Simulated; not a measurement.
This input was run:

```
crystal:
  lattice:
    - [2.0130003733, 1.1622063074, 6.831]
    - [-2.0130003733, 1.1622063074, 6.831]
    - [0.0, -2.3244126148, 6.831]
  atoms:
    - { symbol: Ba, position: [0.24004, 0.24004, 0.24004] }
    - { symbol: Ba, position: [0.75996, 0.75996, 0.75996] }
    - { symbol: H, position: [0.0, 0.0, 0.0] }
    - { symbol: "N", position: [0.5, 0.5, 0.5] }
kpoints:
  mp_grid: { grid: [9, 9, 9] }
  band_path:
    path:
      - [0.0, 0.0, 0.0]
      - [0.5, 0.5, 0.5]
      - [0.8140355855, 0.1859644145, 0.5]
      - [0.5, -0.1859644145, 0.1859644145]
      - [0.5, 0.0, 0.0]
      - [0.0, 0.0, 0.0]
      - [0.3429822072, -0.3429822072, 0.0]
      - [0.6570177928, 0.0, 0.3429822072]
      - [0.5, 0.0, 0.5]
    npoints: 8
scf:
  occupations: { method: fermi_dirac, width: 0.01 }
hamiltonian:
  xc: pbesol
  pseudopotentials: { kind: all_electron, datasets: crystal }
output:
  forces: true
  stress: true
  eigenvalues: true
  efg: { contact_densities: true }
```

Launched with:
```bash
dft run input.yaml --threads 1 --pin off --max-ram 4096MiB --backend cpu --events-out ev --progress --plain --runs-dir out
```

Predict the main features of the band structure. The path is Γ–T–H2–H0–L–Γ–S0–S2–F.

The material is gapped. The gap along this path is 1.01 eV and indirect, from the valence-band top between T and H2 to the conduction-band bottom at F; the smallest direct gap is 1.32 eV, at L. The top valence band spans 0.7 eV and the lowest conduction band 2.1 eV. The direct gaps are 1.99 eV at H0, 1.32 eV at F and 2.24 eV at T.

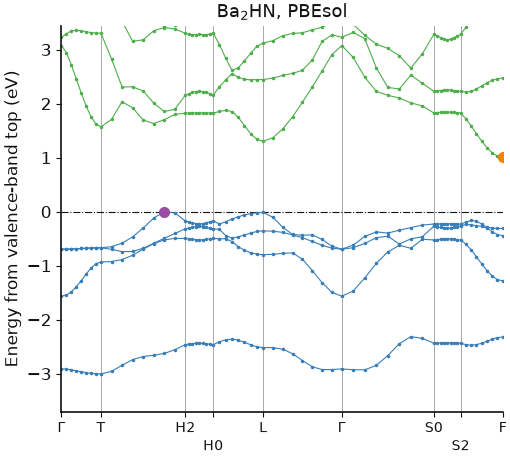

Band structure. Energies are counted from the top of the valence band. The path runs straight from each named point to the next.

Time and hardware: the calculation behind this (4 atoms in its input) needed 61 s of wall time on one thread of AMD EPYC 7R43 (Zen 3), with a peak memory of 0.9 GiB. The host was shared with other jobs. The program was a development build.
